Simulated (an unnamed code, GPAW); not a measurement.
**Accuracy in the optics of Mn2ZnAsP (model structure)**

Aim: to see which settings the spectrum of Mn2ZnAsP (model structure) depends on. The structure is a model built here, which may or may not match a known phase. It was built so: 1 of the 2 As atoms of the cell replaced by P in the P-3m1 structure of Mn2ZnAs2. The cell is first relaxed with the unnamed code.

Main program and level: GPAW 26.7.0; DFT, LDA, plane-wave PAW (GPAW data sets), scalar-relativistic, RPA, optical limit.

## (1) The starting structure

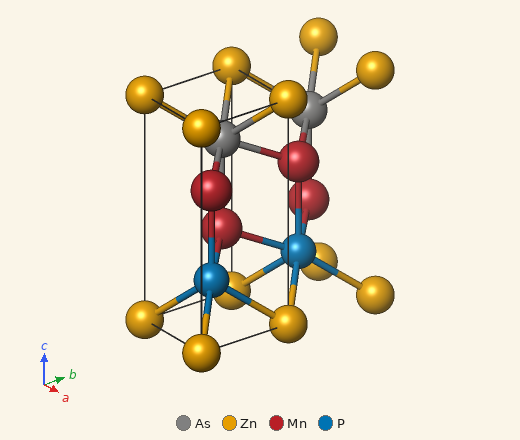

Start, viewed slightly off an axis; arsenic grey, zinc orange, manganese red, phosphorus blue. 1×2×1 cells are drawn. Bonds to atoms that aren't drawn are left out. Some periodic images of atoms are drawn too.

## (2) Relaxation

Spectra hang on bond lengths, so the cell is first brought to its minimum.

This step: DFT, LDA, plane-wave PAW, default files, scalar-relativistic, relaxation (unnamed code).

input.yaml reads:

```yaml
crystal:
  lattice:
    - [4.0296125417, 0.0, 0.0]
    - [-2.0148062709, 3.4897468285, 0.0]
    - [0.0, 0.0, 6.46074984]
  atoms:
    - { symbol: As, position: [0.3333333333, 0.6666666667, 0.76793] }
    - { symbol: Zn, position: [0.0, 0.0, 0.0] }
    - { symbol: Mn, position: [0.6666666667, 0.3333333333, 0.63056], spin: 4.0 }
    - { symbol: Mn, position: [0.3333333333, 0.6666666667, 0.36944], spin: 4.0 }
    - { symbol: P, position: [0.6666666667, 0.3333333333, 0.23207] }
magnetization:
  spin_polarized: true
kpoints:
  mp_grid: { grid: [7, 7, 4] }
scf:
  occupations: { method: fermi_dirac, width: 0.05 }
hamiltonian:
  xc: lda
output:
  forces: true
  stress: true
relax:
  f_tol: 0.02
  max_steps: 50
  cell: {}
```

Run with:

```sh
> dft run input.yaml --threads 1 --pin off --max-ram 4096MiB --backend cpu --events-out ev --progress --plain --runs-dir out
```

Numbers of over 12 decimals in the logs are rounded to 6 here.

The program printed:

```text
Engine: dft, aarch64-unknown-linux-gnu
Pseudopotentials: kind: paw
Pseudopotential: As, paw, valence charge 15, recommended cutoff 420 eV (normal), As.paw
Pseudopotential: Zn, paw, valence charge 12, recommended cutoff 420 eV (normal), Zn.paw
Pseudopotential: Mn, paw, valence charge 15, recommended cutoff 420 eV (normal), Mn.paw
[...]
- [-1.859389, 3.220556, -8.702527762681553e-17]
    - [3.986548105355006e-17, -1.38098077301848e-16, 5.881889]
  atoms:
    - { symbol: As, position: [0.333333, 0.666667, 0.742502] }
    - { symbol: Zn, position: [2.307995557784073e-18, 9.231982231155391e-18, 0.038898] }
    - { symbol: Mn, position: [0.666667, 0.333333, 0.621018] }
    - { symbol: Mn, position: [0.333333, 0.666667, 0.338391] }
    - { symbol: P, position: [0.666667, 0.333333, 0.259191] }
[key lines of the parts left out:]
SCF converged after 27 iterations
Magnetization: -1.9775 μB (30.0113 up, 31.9887 down)
Free energy (F): -16428.610664 eV
Fermi energy:    13.676599 eV
P = ⅓ Tr σ = 0.0062 GPa (0.062 kbar)
```

Elapsed: 6.9 min, on 1 thread of Arm Neoverse V1, shared host; peak memory 0.53 GiB.

Relaxation path:

```
step  energy less that of the first step (eV)  largest force component (eV/Å)  pressure (GPa)  volume (Å³)
   1                                   0.0000                          1.3781          -12.06        90.85
   2                                  -0.8472                          1.3825           -7.42        79.83
   3                                  -0.9192                          4.5705            1.85        71.75
   4                                  -1.3835                          0.7346           -0.77        71.37
   5                                  -1.4309                          0.4614           -0.07        70.80
   6                                  -1.4800                          0.5920            1.04        70.33
   7                                  -1.5031                          0.1057           -0.83        70.97
   8                                  -1.5049                          0.0397            0.57        70.22
   9                                  -1.5055                          0.0155            0.04        70.46
  10                                  -1.5056                          0.0112            0.03        70.44
 11*                                  -1.5021                          0.0110            0.01        70.44
```

Relaxation steps marked * repeat the geometry before them on a plane-wave basis chosen anew for their cell, so energy and pressure can jump there.

The run keeps the 6 symmetry operations that it works with, so distortions that break them were not tested.

```
conventional cell, symmetrised  before  after   change
                         a (Å)   4.030  3.719   -7.7 %
                         b (Å)   4.030  3.719   -7.7 %
                         c (Å)   6.461  5.882   -9.0 %
              volume (Å³/atom)   18.17  14.09  -22.5 %
```

The atoms that moved most (Å, as changes of fractional coordinates times the final cell):

```
atom     dx     dy      dz  length
 Zn2  0.000  0.000   0.229   0.229
 Mn4  0.000  0.000  -0.183   0.183
  P5  0.000  0.000   0.160   0.160
 As1  0.000  0.000  -0.150   0.150
 Mn3  0.000  0.000  -0.056   0.056
```

Final coordinates:

```xyz
5
Lattice="3.7188 0.0000 0.0000 -1.8594 3.2206 0.0000 0.0000 0.0000 5.8819" Properties=species:S:1:pos:R:3 pbc="T T T"
As    0.0000    2.1470    4.3673
Zn    0.0000    0.0000    0.2288
Mn    1.8594    1.0735    3.6528
Mn    0.0000    2.1470    1.9904
P     1.8594    1.0735    1.5245
```

The relaxation ends with a largest force component of 0.011 eV/Å and a pressure of 0.01 GPa.

## (3) Ground state

The self-consistent density comes first; it also tells whether there is a gap, which decides the occupations and the need for a Drude term.

This step: DFT, LDA, plane-wave PAW (GPAW data sets), scalar-relativistic, ground state (GPAW 26.7.0).

gs.py reads:

```python
from ase import Atoms
from ase.dft.bandgap import bandgap
from gpaw import GPAW, PW, FermiDirac

atoms = Atoms(['As', 'Zn', 'Mn', 'Mn', 'P'],
              cell=[[3.718777320675, 0.000000000029, 0.000000000000],
                    [-1.859388660362, 3.220555630707, 0.000000000000],
                    [0.000000000000, 0.000000000000, 5.881888514100]],
              scaled_positions=[[0.333333333333, 0.666666666667, 0.742502175900],
                                [0.000000000000, 0.000000000000, 0.038897918100],
                                [0.666666666667, 0.333333333333, 0.621018012700],
                                [0.333333333333, 0.666666666667, 0.338391156700],
                                [0.666666666667, 0.333333333333, 0.259190736500]],
              pbc=[True, True, True])
atoms.set_initial_magnetic_moments([0.0, 0.0, 4.0, 4.0, 0.0])
atoms.calc = GPAW(mode=PW(400), xc='LDA', kpts={'size': (7, 7, 4), 'gamma': True},
                  occupations=FermiDirac(0.05), maxiter=150, txt='gs.txt')
print('energy (eV)', atoms.get_potential_energy())
print('Fermi level (eV)', atoms.calc.get_fermi_level())
print('valence electrons', atoms.calc.get_number_of_electrons())
print('gap (eV)', bandgap(atoms.calc, output=None)[0])
print('direct gap (eV)', bandgap(atoms.calc, direct=True, output=None)[0])
print('moments', atoms.get_magnetic_moments().round(3).tolist())
atoms.calc.write('gs.gpw')
```

Run with:

```sh
> OMP_NUM_THREADS=1 python gs.py
```

The program printed:

```text
__  _  _
 | _ |_)|_||  |
 |__||  | ||/\| - 26.7.0

Versions:
  Python: 3.12.14
  ASE:    3.29.0
  Numpy:  2.5.5
  Scipy:  1.18.1
  Libxc:  7.0.0

Input parameters:
  mode=PW(ecut=400.0),
  kpts=MonkhorstPack(size=(7, 7, 4), gamma=True),
  maxiter=150,
  occupations=Occupations(name='fermi-dirac', width=0.05, fixmagmom=False),
  xc=XC(name='LDA')

Diagonalizing LCAO Hamiltonian
Converting LCAO to pw mode

        As
[...]
|         31 |        11.727 |     0.000 |        11.902 |     0.000 |
|        ... |               |           |               |           |
|         39 |        19.900 |     0.000 |        19.108 |     0.000 |

No gap
No difference between direct/indirect transitions

--- standard output ---
energy (eV) -35.148160
Fermi level (eV) 8.405929
valence electrons 52.0
gap (eV) 0.0
direct gap (eV) 0.0
moments [-0.041, -0.011, 1.057, 0.824, -0.035]
[key lines of the parts left out:]
Converged in 19 steps
Free energy:     -35.166711
dipole moment: (-3.865327, -5.986796, -8.420417)  # |e|*Ang
```

This step gave:

```
energy       : -35.15 eV
Fermi energy : 8.406 eV
electrons    : 52
site moments : -0.041, -0.011, 1.057, 0.824, -0.035 μB
```

There are states at the Fermi level within the smearing, so the occupations stay smeared and the carriers get a Drude term.

## (4) Bands for the response

The response needs many more empty bands than the density does.

This step: DFT, LDA, plane-wave PAW (GPAW data sets), scalar-relativistic, bands at fixed density (GPAW 26.7.0).

nscf.py reads:

```python
from ase.dft.bandgap import bandgap
from gpaw import GPAW, FermiDirac

calc = GPAW('gs.gpw').fixed_density(kpts={'size': (12, 12, 6), 'gamma': True}, nbands=57, convergence={'bands': 51},
                                    occupations=FermiDirac(0.05), txt='nscf.txt')
print('gap (eV)', bandgap(calc, output=None)[0])
print('direct gap (eV)', bandgap(calc, direct=True, output=None)[0])
print('top band over the Fermi level (eV)', min(calc.get_eigenvalues(kpt=k)[50] for k in range(len(calc.get_ibz_k_points()))) - calc.get_fermi_level())
calc.write('full.gpw', mode='all')
```

Run with:

```sh
> OMP_NUM_THREADS=1 python nscf.py
```

The program printed:

```text
Diagonalizing LCAO Hamiltonian
Converting LCAO to pw mode
convergence criteria:
- Maximum integral of absolute [eigenst]ate change: 4e-08 eV^2 / valence electron
maximum number of iterations: 150

SCF iterations
|iter     |      energy | eigst |  dens |  magmom |
|iter:   1||             | +2.31 |       |  +1.8835|
|iter:   2||             | +1.67 |       |  +1.8835|
|iter:   3||             | +0.96 |       |  +1.8835|
[...]
|iter:  12||             | -6.56 |       |  +1.8835|
|iter:  13||             | -7.23 |       |  +1.8835|
|iter:  14||             | -7.68c|       |  +1.8835|
SCF steps: 14
  __  _  _
 | _ |_)|_||  |
 |__||  | ||/\| - 26.7.0

Versions:
  Python: 3.12.14
  ASE:    3.29.0
  Numpy:  2.5.5
  Scipy:  1.18.1
  Libxc:  7.0.0

Input parameters:
  mode=PW(ecut=400.0),
  convergence={'bands': 51},
  gpts=array([18, 18, 28]),
  kpts=MonkhorstPack(size=(12, 12, 6), gamma=True),
  maxiter=150,
  nbands=57,
  occupations=Occupations(name='fermi-dirac', width=0.05, fixmagmom=False),
  parallel={},
  xc=XC(name='LDA')

--- standard output ---
gap (eV) 0.0
direct gap (eV) 0.0
top band over the Fermi level (eV) 17.795177
```

## (5) Dielectric function, RPA

Local fields let the induced charge screen the field inside the cell, which as a rule lowers ε, most along directions where the density is uneven.

This step: DFT, LDA, plane-wave PAW (GPAW data sets), scalar-relativistic, RPA, optical limit (GPAW 26.7.0).

df.py reads:

```python
from gpaw.response.df import DielectricFunction

df = DielectricFunction('full.gpw', frequencies={'type': 'nonlinear', 'domega0': 0.03, 'omega2': 8},
                        ecut=50,
                        eta=0.15,
                        nbands=51,
                        rate=0.1,
                        txt='df.txt')
for direction in ['x', 'z']:
    df.get_dielectric_function(xc='RPA', direction=direction, filename=f'df_{direction}.csv')
```

Run with:

```sh
> OMP_NUM_THREADS=1 python df.py
```

The program printed:

```text
Using integrator: PointIntegrator
NonLinearFrequencyDescriptor(from 0.000 to 100.485 eV, 541 points)
Nonperiodic BCs:  [False False False]
Using integrator: PointIntegrator
NonLinearFrequencyDescriptor(from 0.000 to 100.485 eV, 541 points)
Nonperiodic BCs:  [False False False]
Using integrator: PointIntegrator

Calculating chi0 body with:
    Ground state adapter containing:
    Number of spins: 2
    Number of kpoints: 864
    Number of irreducible kpoints: 100
    Number of completely occupied states: 23
    Number of partially occupied states: 29

[...]
Integral kind: spectral function wings

Calculating drude chi0 with:
    Number of frequency points:541
    Plasma frequency decay rate: 0.1 eV

    Ground state adapter containing:
    Number of spins: 2
    Number of kpoints: 864
    Number of irreducible kpoints: 100
    Number of completely occupied states: 23
    Number of partially occupied states: 29

Symmetries of q_c:
    Direct symmetries (Uq -> q): 6
    Indirect symmetries (TUq -> q): 6
In total 12 allowed symmetries.

100 groups of equivalent kpoints. 88.425926% reduction.

Integral kind: intraband
Plasma frequency:
[[3.48-0.j 0.  +0.j 0.  +0.j]
 [0.  +0.j 3.48-0.j 0.  +0.j]
 [0.  +0.j 0.  +0.j 1.68-0.j]]
```

The Im ε has structure finer than the step of the table below, so its rows give means over 1 eV, whole bins alone (the curve runs from 0.305 to 15.0 eV). Peaks (eV: height): E ∥ z 1.5: 31.5.

Sum at mesh points, not converged in k. Table of Im ε by photon energy; means over each step:

```
photon energy (eV)  E ∥ x  E ∥ z
                 1   36.1   27.5
                 2   23.3   19.3
                 3   13.4   12.3
                 4   9.04   9.65
                 5   7.89   8.30
                 6   7.13   8.86
                 7   4.19   6.55
                 8   4.65   4.96
                 9   4.09   4.33
                10   3.01   2.43
                11   2.15   1.71
                12   1.71   1.34
                13   1.42   1.31
                14   1.16   1.08
```

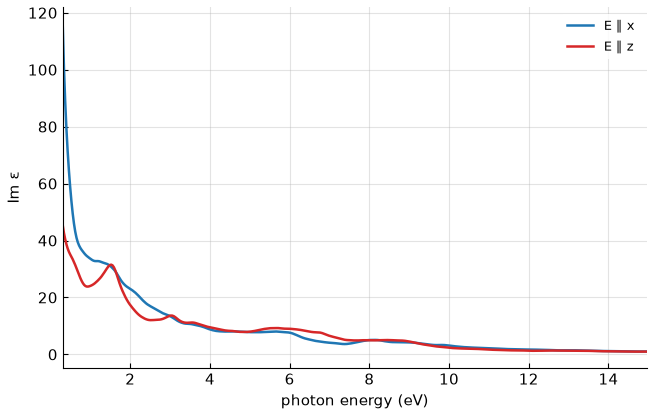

Im ε, plotted against photon energy.

## (6) Local-field cutoff, 20 eV

Local fields come from the short-wavelength part of the response; the cutoff sets how many plane waves describe it.

df.py reads:

```python
from gpaw.response.df import DielectricFunction

df = DielectricFunction('full.gpw', frequencies={'type': 'nonlinear', 'domega0': 0.03, 'omega2': 8},
                        ecut=20,
                        eta=0.15,
                        nbands=51,
                        rate=0.1,
                        txt='df.txt')
for direction in ['z']:
    df.get_dielectric_function(xc='RPA', direction=direction, filename=f'df_{direction}.csv')
```

Run with:

```sh
> OMP_NUM_THREADS=1 python df.py
```

The program printed:

```text
Using integrator: PointIntegrator
NonLinearFrequencyDescriptor(from 0.000 to 100.485 eV, 541 points)
Nonperiodic BCs:  [False False False]
Using integrator: PointIntegrator
NonLinearFrequencyDescriptor(from 0.000 to 100.485 eV, 541 points)
Nonperiodic BCs:  [False False False]
Using integrator: PointIntegrator

Calculating chi0 body with:
    Ground state adapter containing:
    Number of spins: 2
    Number of kpoints: 864
    Number of irreducible kpoints: 100
    Number of completely occupied states: 23
    Number of partially occupied states: 29

[...]
Integral kind: spectral function wings

Calculating drude chi0 with:
    Number of frequency points:541
    Plasma frequency decay rate: 0.1 eV

    Ground state adapter containing:
    Number of spins: 2
    Number of kpoints: 864
    Number of irreducible kpoints: 100
    Number of completely occupied states: 23
    Number of partially occupied states: 29

Symmetries of q_c:
    Direct symmetries (Uq -> q): 6
    Indirect symmetries (TUq -> q): 6
In total 12 allowed symmetries.

100 groups of equivalent kpoints. 88.425926% reduction.

Integral kind: intraband
Plasma frequency:
[[3.48-0.j 0.  +0.j 0.  +0.j]
 [0.  +0.j 3.48-0.j 0.  +0.j]
 [0.  +0.j 0.  +0.j 1.68-0.j]]
```

The local-field cutoff is low, so local fields may not be converged.

The Im ε has structure finer than the step of the table below, so its rows give means over 1 eV, whole bins alone (the curve runs from 0.305 to 15.0 eV). Peaks (eV: height): base run 1.5: 31.5; local-field cutoff, 20 eV 1.5: 31.8.

The runs together. Table of Im ε by photon energy; means over each step:

```
photon energy (eV)  base run  local-field cutoff, 20 eV
                 1      27.5                       27.6
                 2      19.3                       19.3
                 3      12.3                       12.4
                 4      9.65                       9.67
                 5      8.30                       8.34
                 6      8.86                       8.91
                 7      6.55                       6.54
                 8      4.96                       4.98
                 9      4.33                       4.28
                10      2.43                       2.41
                11      1.71                       1.73
                12      1.34                       1.36
                13      1.31                       1.33
                14      1.08                       1.08
```

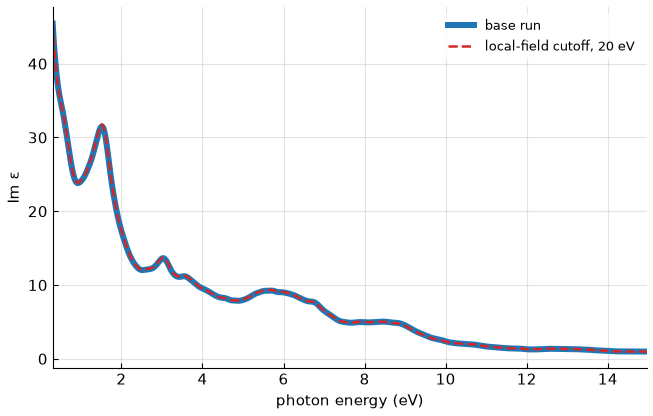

Im ε against photon energy.

(Continued in part 2 of 2.)

[Machine, clock and banner lines and Python warnings are left out of the logs.]

[Logs are printed without paths, hosts, clocks, repeated set-up lines and the standing remarks that a program may print on its own settings, such as how far it seeks lower states.]

[Hosts, paths, dates, database ids (printed as entryN), source tags and the programs' standing remarks are cut or masked in the printed files.]
